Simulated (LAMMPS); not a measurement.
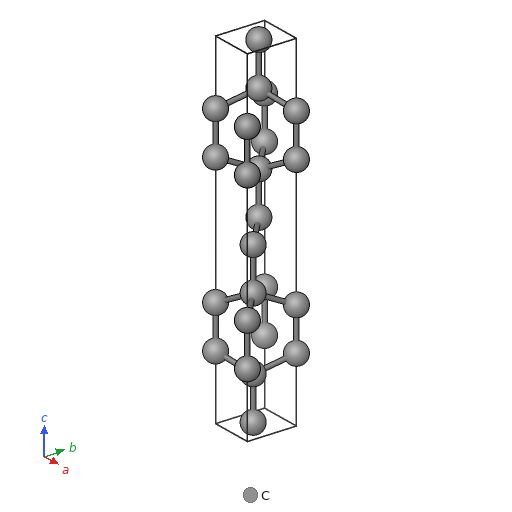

System: C, space group P6_3/mmc (No. 194). The picture shows the conventional cell.

Structure:
```xyz
12
Lattice="2.5221 0.0000 0.0000 -1.2611 2.1842 0.0000 0.0000 0.0000 12.3557" Properties=species:S:1:pos:R:3 pbc="T T T"
C     1.2611    0.7281    4.3760
C     0.0000    1.4561   10.5539
C     1.2611    0.7281    1.8018
C     0.0000    1.4561    7.9797
C     1.2611    0.7281    5.9205
C     0.0000    1.4561   12.0983
C     1.2611    0.7281    0.2574
C     0.0000    1.4561    6.4352
C     0.0000    0.0000   10.0390
C     0.0000    0.0000    3.8612
C     0.0000    0.0000    8.4945
C     0.0000    0.0000    2.3167
```

How it was computed, with LAMMPS 22 Jul 2025 update 4: interatomic potential or force field; energies at scaled volumes of the given cell, shape and fractions fixed unless a setting frees them, counted from the fit's minimum, third-order Birch-Murnaghan fit.

method Tersoff; potentials SiCGe.tersoff.

Predict the energy against volume. The volume takes the values 5.3317, 5.4452, 5.5586, 5.6721, 5.7855, 5.8989, 6.0124 Å³/atom.

A third-order Birch–Murnaghan fit gives V0 = 5.67 Å³/atom, B0 = 426 GPa and B′ = 3.9. The energy is 29.04 meV/atom at volume 5.3317 Å³/atom and 25.43 meV/atom at 6.0124 Å³/atom; the lowest computed point is at volume 5.6721 Å³/atom (0.01 meV/atom).

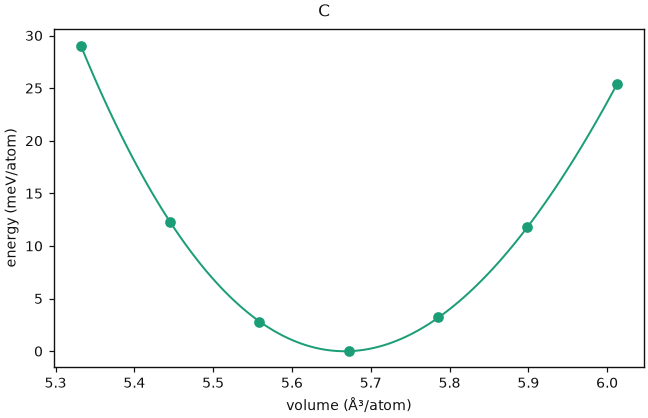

Limits of the calculation: shape and atomic fractions are frozen while scaling, which makes layered, chain and framework solids too stiff.

Cost: the LAMMPS run behind this took 0.09 s of wall time on one thread of Arm Neoverse V2. The command was `lmp -in in.lammps -log none -nocite`. The host was shared, so the time is rough.
